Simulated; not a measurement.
Run report: Al16In15Sb33, geometry relaxation (part 1 of 3)

The run: geometry relaxation of Al16In15Sb33 (defect cell, 64 atoms in the cell). Method and program: DFT PBE, scalar-relativistic, plane waves, PAW, no spin polarisation.

The structure derives from a Materials Project entry. It belongs to a series of runs on one base structure; here: Sb on a In site (c), charge +0, atoms relaxed at the host's cell.

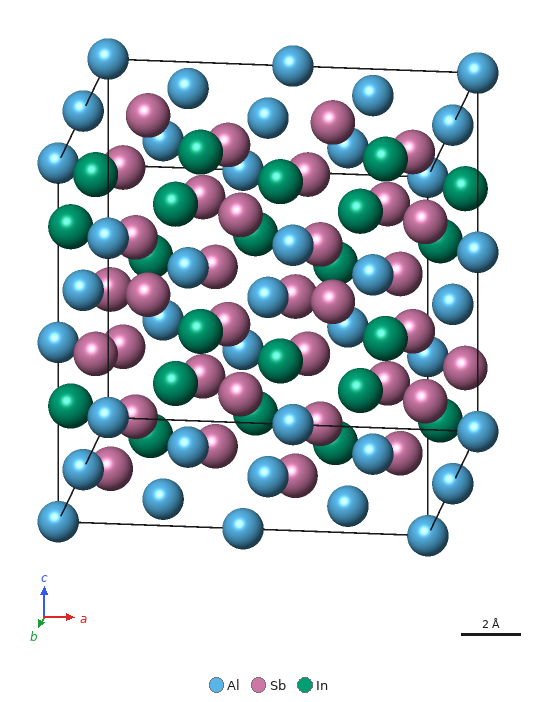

The starting structure (spheres-only view of the cell of the calculation, seen at an oblique angle). An atom can appear more than once, as a periodic image.

Input file:
```yaml
crystal:
  lattice:
    - [9.076637343, -9.076637343, 0.0]
    - [9.076637343, 9.076637343, 0.0]
    - [0.0, 0.0, 12.861421745]
  atoms:
    - { symbol: Al, position: [0.25, 0.25, 0.5] }
    - { symbol: Al, position: [0.25, 0.25, 0.0] }
    - { symbol: Al, position: [0.75, 0.25, 0.5] }
    - { symbol: Al, position: [0.75, 0.25, 0.0] }
    - { symbol: Al, position: [0.5, 0.5, 0.5] }
    - { symbol: Al, position: [0.5, 0.5, 0.0] }
    - { symbol: Al, position: [0.25, 0.75, 0.5] }
    - { symbol: Al, position: [0.25, 0.75, 0.0] }
    - { symbol: Al, position: [0.0, 0.5, 0.5] }
    - { symbol: Al, position: [0.0, 0.5, 0.0] }
    - { symbol: Al, position: [0.75, 0.75, 0.5] }
    - { symbol: Al, position: [0.75, 0.75, 0.0] }
    - { symbol: Al, position: [0.5, 0.0, 0.5] }
    - { symbol: Al, position: [0.5, 0.0, 0.0] }
    - { symbol: Al, position: [0.0, 0.0, 0.5] }
    - { symbol: Al, position: [0.0, 0.0, 0.0] }
    - { symbol: Sb, position: [0.0, 0.25, 0.25] }
    - { symbol: In, position: [0.0, 0.25, 0.75] }
    - { symbol: In, position: [0.5, 0.25, 0.25] }
    - { symbol: In, position: [0.5, 0.25, 0.75] }
    - { symbol: In, position: [0.25, 0.5, 0.25] }
    - { symbol: In, position: [0.25, 0.5, 0.75] }
    - { symbol: In, position: [0.0, 0.75, 0.25] }
    - { symbol: In, position: [0.0, 0.75, 0.75] }
    - { symbol: In, position: [0.75, 0.5, 0.25] }
    - { symbol: In, position: [0.75, 0.5, 0.75] }
    - { symbol: In, position: [0.5, 0.75, 0.25] }
    - { symbol: In, position: [0.5, 0.75, 0.75] }
    - { symbol: In, position: [0.25, 0.0, 0.25] }
    - { symbol: In, position: [0.25, 0.0, 0.75] }
    - { symbol: In, position: [0.75, 0.0, 0.25] }
    - { symbol: In, position: [0.75, 0.0, 0.75] }
    - { symbol: Sb, position: [0.125, 0.375, 0.1161932669] }
    - { symbol: Sb, position: [0.125, 0.375, 0.6161932669] }
    - { symbol: Sb, position: [0.625, 0.375, 0.1161932669] }
    - { symbol: Sb, position: [0.625, 0.375, 0.6161932669] }
    - { symbol: Sb, position: [0.375, 0.625, 0.1161932669] }
    - { symbol: Sb, position: [0.375, 0.625, 0.6161932669] }
    - { symbol: Sb, position: [0.125, 0.875, 0.1161932669] }
    - { symbol: Sb, position: [0.125, 0.875, 0.6161932669] }
    - { symbol: Sb, position: [0.875, 0.625, 0.1161932669] }
    - { symbol: Sb, position: [0.875, 0.625, 0.6161932669] }
    - { symbol: Sb, position: [0.625, 0.875, 0.1161932669] }
    - { symbol: Sb, position: [0.625, 0.875, 0.6161932669] }
    - { symbol: Sb, position: [0.375, 0.125, 0.1161932669] }
    - { symbol: Sb, position: [0.375, 0.125, 0.6161932669] }
    - { symbol: Sb, position: [0.875, 0.125, 0.1161932669] }
    - { symbol: Sb, position: [0.875, 0.125, 0.6161932669] }
    - { symbol: Sb, position: [0.875, 0.375, 0.3838067331] }
    - { symbol: Sb, position: [0.875, 0.375, 0.8838067331] }
    - { symbol: Sb, position: [0.375, 0.375, 0.3838067331] }
    - { symbol: Sb, position: [0.375, 0.375, 0.8838067331] }
    - { symbol: Sb, position: [0.125, 0.625, 0.3838067331] }
    - { symbol: Sb, position: [0.125, 0.625, 0.8838067331] }
    - { symbol: Sb, position: [0.875, 0.875, 0.3838067331] }
    - { symbol: Sb, position: [0.875, 0.875, 0.8838067331] }
    - { symbol: Sb, position: [0.625, 0.625, 0.3838067331] }
    - { symbol: Sb, position: [0.625, 0.625, 0.8838067331] }
    - { symbol: Sb, position: [0.375, 0.875, 0.3838067331] }
    - { symbol: Sb, position: [0.375, 0.875, 0.8838067331] }
    - { symbol: Sb, position: [0.125, 0.125, 0.3838067331] }
    - { symbol: Sb, position: [0.125, 0.125, 0.8838067331] }
    - { symbol: Sb, position: [0.625, 0.125, 0.3838067331] }
    - { symbol: Sb, position: [0.625, 0.125, 0.8838067331] }
  host:
    lattice:
      - [4.5383186715, 0.0, 0.0]
      - [0.0, 4.5383186715, 0.0]
      - [0.0, 0.0, 6.4307108725]
    atoms:
      - { symbol: Al, position: [0.0, 0.0, 0.0] }
      - { symbol: In, position: [0.5, 0.5, 0.5] }
      - { symbol: Sb, position: [0.0, 0.5, 0.2323865338] }
      - { symbol: Sb, position: [0.5, 0.0, 0.7676134662] }
basis:
  ecutwfc: 420
  xc_grid: 2
kpoints:
  mp_grid: { grid: [1, 1, 1], shift: [0.0, 0.0, 0.0] }
hamiltonian:
  xc: pbe
scf:
  occupations: { method: gaussian, width: 0.02 }
output:
  forces: true
  stress: false
  eigenvalues: true
  charged_corrections:
    defect_position: [0.0, 0.25, 0.25]
    epsilon: [[18.0148, 0.0, 0.0], [0.0, 18.0148, 0.0], [0.0, 0.0, 16.9512]]
relax:
  adjacent_minimum: "off"
  f_tol: 0.025
  max_steps: 45
```

Machine: 4 threads of Intel Xeon @ 2.50GHz (Skylake/Cascade Lake), 189 GiB of memory available, shared host.

Command:
```bash
dft run input.yaml --threads 4 --pin off --max-ram 10240MiB --backend cpu --events-out ev --progress --plain --runs-dir out
```

Output:
```
Engine: dft, x86_64-unknown-linux-gnu
Pseudopotentials: kind: paw
Pseudopotential: Al, paw, valence charge 3, recommended cutoff 420 eV (normal), Al.paw
Pseudopotential: Sb, paw, valence charge 15, recommended cutoff 420 eV (normal), Sb.paw
Pseudopotential: In, paw, valence charge 13, recommended cutoff 420 eV (normal), In.paw
Functional definition: PBE
  parameter kappa = 0.804
  parameter beta = 0.06672455060314922
  exchange = pbe_x(kappa = kappa, mu = beta*pi^2/3)
  correlation = pbe_c(beta = beta)
Crystal: 64 atoms, lattice volume = 2119.185 Å³
Basis set: ecut = 420 eV, 41499 PW (Γ), exchange–correlation on 180×180×180 points (8 copies of the dense FFT grid, shifted against one another)
Bands: 443, of which v1, the nominal top of the filled ones, is band 369 counted from 1 (368 counted from 0)
Symmetry: 8 space group operations
Space group: P-42m (ITA 111), of the structure as read, at distance tolerance 1.3e-4 Å
k-points: 1
Non-local potential: Al, projectors of the file, l = 0: 2, l = 1: 2, l = 2: 1
Non-local potential: Sb, projectors of the file, l = 0: 2, l = 1: 2, l = 2: 2, l = 3: 2
Non-local potential: In, projectors of the file, l = 0: 2, l = 1: 2, l = 2: 2, l = 3: 2
PAW form: soft (Blöchl's): semilocal exchange-correlation on the pseudo side does not see the compensation charge
PAW one-centre angular grid: Al, 110 points (default); XC on 64 Gauss nodes
PAW one-centre angular grid: Sb, 590 points (default); XC on 64 Gauss nodes
PAW one-centre angular grid: In, 590 points (default); XC on 64 Gauss nodes
Initial density: superposition of atomic densities (neutral atoms: chi_scale 0, normalization atom), corrected by the library's trained network
Initial wavefunctions: pseudopotential atomic-orbital guess
Functional: x = pbe(κ = 0.804, μ = 0.2195149727645171), c = pbe(β = 0.06672455060314922)
SCF iter   1: F=—  HF=-306559.369441 eV  |F-HF|=—  |Δ(HF+E_count)|=         —  Δρ=1.42e-3  dr2=1.29e-1  ethr=1.77e-3  ⟨swp⟩=7.0  Hψ=1776  notcnv=0  defer=26
preconditioner: auto → Resta (q_TF=auto, 2.288 Å⁻¹)  ε∞=3.2  [insulator: Δε(μ)=0.398 eV  Ē_g=10.932 eV  σ=0.020 eV  W_gap=1.00  n_scr=436 (ndim 8)  ℏωp=16.3 eV  f_vac=0.065  D(μ)=0.00/eV (n_scr^D=0)  ε∞_Penn≈3.2]
SCF iter   2: F=—  HF=-306559.299842 eV  |F-HF|=—  |Δ(HF+E_count)|=   6.96e-2  Δρ=7.74e-4  dr2=2.82e-2  ethr=1.75e-5  ⟨swp⟩=2.0  Hψ=719  notcnv=0  defer=69
SCF iter   3: F=—  HF=-306559.297768 eV  |F-HF|=—  |Δ(HF+E_count)|=   2.07e-3  Δρ=3.36e-4  dr2=7.28e-3  ethr=3.82e-6  ⟨swp⟩=2.0  Hψ=508  notcnv=0  defer=69
SCF iter   4: F=—  HF=-306559.299081 eV  |F-HF|=—  |Δ(HF+E_count)|=   1.31e-3  Δρ=1.45e-4  dr2=7.11e-4  ethr=9.86e-7  ⟨swp⟩=2.0  Hψ=503  notcnv=0  defer=69
SCF iter   5: F=—  HF=-306559.299325 eV  |F-HF|=—  |Δ(HF+E_count)|=   2.44e-4  Δρ=5.34e-5  dr2=1.67e-4  ethr=9.64e-8  ⟨swp⟩=3.0  Hψ=638  notcnv=0  defer=69
SCF iter   6: F=—  HF=-306559.299476 eV  |F-HF|=—  |Δ(HF+E_count)|=   1.51e-4  Δρ=2.28e-5  dr2=3.62e-5  ethr=2.26e-8  ⟨swp⟩=2.0  Hψ=503  notcnv=0  defer=69
SCF iter   7: F=-306559.299499 eV  HF=-306559.299502 eV  |F-HF|=2.79e-6  |Δ(HF+E_count)|=   2.62e-5  Δρ=9.76e-6  dr2=9.25e-6  ethr=2.12e-9  ⟨swp⟩=14.0  Hψ=2555  notcnv=0
SCF 1 converged in 7 iterations: F = -306559.299499 eV  dr2 = 9.25e-6
  greatest PAW one-centre occupation: 0.996 electrons in one spin orbital (limit 2), on the Sb atom at site 16 (counted from 0), in its partial waves of l = 2
relax step   1: F+E_penalty+E_count = -306559.29949941 eV  Δ(F+E_penalty+E_count) = +0.000e0 eV  max|allowed force component| = 4.741e-1 eV/Å  Δτ_max = 0.0000 Å  (7 SCF iters, dr2 threshold 1.56e-5 eV, accepted)
Initial density: handed on by an earlier stage of this run
Initial wavefunctions: those handed on with the density
iter 1 solved again at ethr=3.29e-5 eV; its pass at ethr=3.10e-3 eV (dr2=2.43e-1 eV) is discarded
SCF iter   1: F=—  HF=-306559.366560 eV  |F-HF|=—  |Δ(HF+E_count)|=         —  Δρ=2.85e-3  dr2=2.46e-1  ethr=3.29e-5  ⟨swp⟩=2.0  Hψ=1790  notcnv=0  defer=59
preconditioner: auto → Resta (q_TF=auto, 2.288 Å⁻¹)  ε∞=3.2  [insulator: Δε(μ)=0.321 eV  Ē_g=10.908 eV  σ=0.020 eV  W_gap=1.00  n_scr=436 (ndim 8)  ℏωp=16.3 eV  f_vac=0.066  D(μ)=0.00/eV (n_scr^D=0)  ε∞_Penn≈3.2]
SCF iter   2: F=—  HF=-306559.328187 eV  |F-HF|=—  |Δ(HF+E_count)|=   3.84e-2  Δρ=1.59e-3  dr2=5.46e-2  ethr=3.29e-5  ⟨swp⟩=3.0  Hψ=478  notcnv=0  defer=59
SCF iter   3: F=—  HF=-306559.324913 eV  |F-HF|=—  |Δ(HF+E_count)|=   3.27e-3  Δρ=5.76e-4  dr2=1.71e-2  ethr=7.41e-6  ⟨swp⟩=2.0  Hψ=874  notcnv=0  defer=69
SCF iter   4: F=—  HF=-306559.324022 eV  |F-HF|=—  |Δ(HF+E_count)|=   8.91e-4  Δρ=1.43e-4  dr2=9.29e-4  ethr=2.32e-6  ⟨swp⟩=2.0  Hψ=508  notcnv=0  defer=69
SCF iter   5: F=—  HF=-306559.324522 eV  |F-HF|=—  |Δ(HF+E_count)|=   5.00e-4  Δρ=4.86e-5  dr2=9.79e-5  ethr=1.26e-7  ⟨swp⟩=2.0  Hψ=738  notcnv=0  defer=69
SCF iter   6: F=—  HF=-306559.324610 eV  |F-HF|=—  |Δ(HF+E_count)|=   8.80e-5  Δρ=2.02e-5  dr2=4.78e-5  ethr=1.90e-9  ⟨swp⟩=12.0  Hψ=2357  notcnv=0
SCF iter   7: F=-306559.324618 eV  HF=-306559.324617 eV  |F-HF|=4.07e-7  |Δ(HF+E_count)|=   7.27e-6  Δρ=6.66e-6  dr2=3.42e-6  ethr=1.90e-9  ⟨swp⟩=5.0  Hψ=1618  notcnv=0
SCF 2 converged in 7 iterations: F = -306559.324618 eV  dr2 = 3.42e-6
relax step   2: F+E_penalty+E_count = -306559.32461774 eV  Δ(F+E_penalty+E_count) = -2.512e-2 eV  max|allowed force component| = 3.192e-1 eV/Å  Δτ_max = 0.1950 Å  (7 SCF iters, dr2 threshold 1.40e-5 eV, accepted)
SCF iter   1: F=—  HF=-306559.464557 eV  |F-HF|=—  |Δ(HF+E_count)|=         —  Δρ=1.24e-3  dr2=5.04e-2  ethr=6.31e-5  ⟨swp⟩=6.0  Hψ=1023  notcnv=0  defer=69
preconditioner: auto → Resta (q_TF=auto, 2.288 Å⁻¹)  ε∞=3.2  [insulator: Δε(μ)=0.342 eV  Ē_g=10.932 eV  σ=0.020 eV  W_gap=1.00  n_scr=436 (ndim 8)  ℏωp=16.3 eV  f_vac=0.065  D(μ)=0.00/eV (n_scr^D=0)  ε∞_Penn≈3.2]
SCF iter   2: F=—  HF=-306559.456043 eV  |F-HF|=—  |Δ(HF+E_count)|=   8.51e-3  Δρ=6.82e-4  dr2=1.08e-2  ethr=6.83e-6  ⟨swp⟩=2.0  Hψ=612  notcnv=0  defer=69
SCF iter   3: F=—  HF=-306559.454912 eV  |F-HF|=—  |Δ(HF+E_count)|=   1.13e-3  Δρ=2.75e-4  dr2=3.18e-3  ethr=1.46e-6  ⟨swp⟩=2.0  Hψ=571  notcnv=0  defer=69
SCF iter   4: F=—  HF=-306559.455088 eV  |F-HF|=—  |Δ(HF+E_count)|=   1.76e-4  Δρ=6.07e-5  dr2=1.86e-4  ethr=4.31e-7  ⟨swp⟩=2.0  Hψ=503  notcnv=0  defer=69
SCF iter   5: F=—  HF=-306559.455118 eV  |F-HF|=—  |Δ(HF+E_count)|=   3.01e-5  Δρ=2.16e-5  dr2=1.96e-5  ethr=2.52e-8  ⟨swp⟩=2.0  Hψ=738  notcnv=0  defer=69
SCF iter   6: F=—  HF=-306559.455133 eV  |F-HF|=—  |Δ(HF+E_count)|=   1.52e-5  Δρ=8.51e-6  dr2=9.49e-6  ethr=8.63e-10  ⟨swp⟩=12.0  Hψ=2045  notcnv=0
SCF iter   7: F=-306559.455135 eV  HF=-306559.455134 eV  |F-HF|=1.32e-7  |Δ(HF+E_count)|=   1.03e-6  Δρ=2.98e-6  dr2=5.96e-7  ethr=8.63e-10  ⟨swp⟩=6.0  Hψ=1264  notcnv=0
SCF 3 converged in 7 iterations: F = -306559.455135 eV  dr2 = 5.96e-7
relax step   3: F+E_penalty+E_count = -306559.45513457 eV  Δ(F+E_penalty+E_count) = -1.305e-1 eV  max|allowed force component| = 5.090e-2 eV/Å  Δτ_max = 0.0803 Å  (7 SCF iters, dr2 threshold 6.37e-6 eV, accepted)
SCF iter   1: F=—  HF=-306559.456616 eV  |F-HF|=—  |Δ(HF+E_count)|=         —  Δρ=2.04e-4  dr2=1.03e-3  ethr=1.70e-6  ⟨swp⟩=3.0  Hψ=987  notcnv=0  defer=69
preconditioner: auto → Resta (q_TF=auto, 2.288 Å⁻¹)  ε∞=3.2  [insulator: Δε(μ)=0.349 eV  Ē_g=10.921 eV  σ=0.020 eV  W_gap=1.00  n_scr=436 (ndim 8)  ℏωp=16.3 eV  f_vac=0.065  D(μ)=0.00/eV (n_scr^D=0)  ε∞_Penn≈3.2]
SCF iter   2: F=—  HF=-306559.456526 eV  |F-HF|=—  |Δ(HF+E_count)|=   9.02e-5  Δρ=1.12e-4  dr2=2.37e-4  ethr=1.39e-7  ⟨swp⟩=2.0  Hψ=605  notcnv=0  defer=69
SCF iter   3: F=—  HF=-306559.456540 eV  |F-HF|=—  |Δ(HF+E_count)|=   1.39e-5  Δρ=3.80e-5  dr2=7.98e-5  ethr=3.21e-8  ⟨swp⟩=2.0  Hψ=738  notcnv=0  defer=69
SCF iter   4: F=—  HF=-306559.456900 eV  |F-HF|=—  |Δ(HF+E_count)|=   3.61e-4  Δρ=8.98e-6  dr2=4.33e-6  ethr=1.08e-8  ⟨swp⟩=2.0  Hψ=503  notcnv=0  defer=69
SCF iter   5: F=—  HF=-306559.456901 eV  |F-HF|=—  |Δ(HF+E_count)|=   7.92e-7  Δρ=3.32e-6  dr2=4.37e-7  ethr=5.87e-10  ⟨swp⟩=2.0  Hψ=572  notcnv=0  defer=69
SCF iter   6: F=—  HF=-306559.456902 eV  |F-HF|=—  |Δ(HF+E_count)|=   4.03e-7  Δρ=1.31e-6  dr2=1.90e-7  ethr=1.36e-11  ⟨swp⟩=11.0  Hψ=1840  notcnv=0
SCF iter   7: F=-306559.456902 eV  HF=-306559.456902 eV  |F-HF|=1.46e-9  |Δ(HF+E_count)|=   3.53e-8  Δρ=4.39e-7  dr2=1.45e-8  ethr=1.36e-11  ⟨swp⟩=4.0  Hψ=1244  notcnv=0
SCF 4 converged in 7 iterations: F = -306559.456902 eV  dr2 = 1.45e-8
relax step   4: F+E_penalty+E_count = -306559.45690169 eV  Δ(F+E_penalty+E_count) = -1.767e-3 eV  max|allowed force component| = 4.173e-3 eV/Å  Δτ_max = 0.0126 Å  (7 SCF iters, accepted)
```

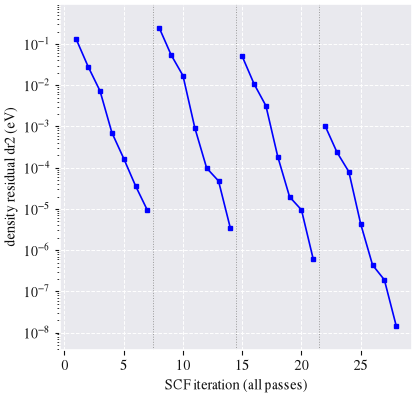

Convergence of the self-consistent field: density residual dr2 against the SCF iteration. The dotted lines part the SCF passes of the relaxation: geometry steps, rejected trials and re-solves on a re-selected basis. The passes take 7, 7, 7 and 7 iterations.

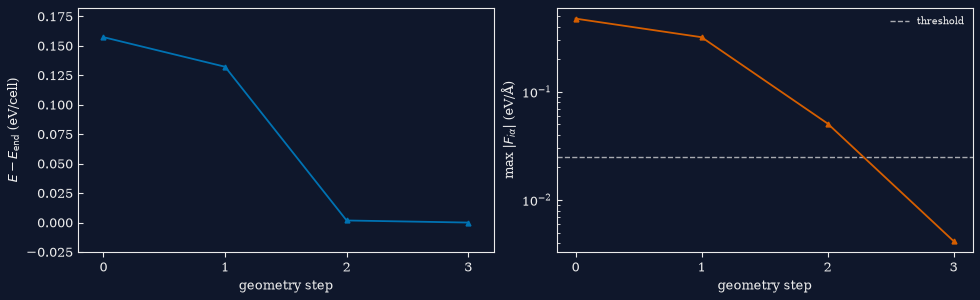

Progress of the relaxation, step by step (the first geometry is step 0 here and step 1 in the log).

The PBE relaxation behind this (64 atoms in its input) took 3.1 min of wall time on 4 threads of Intel Xeon at 2.5 GHz (Skylake/Cascade Lake). The machine was shared with other jobs. The program was a development build.
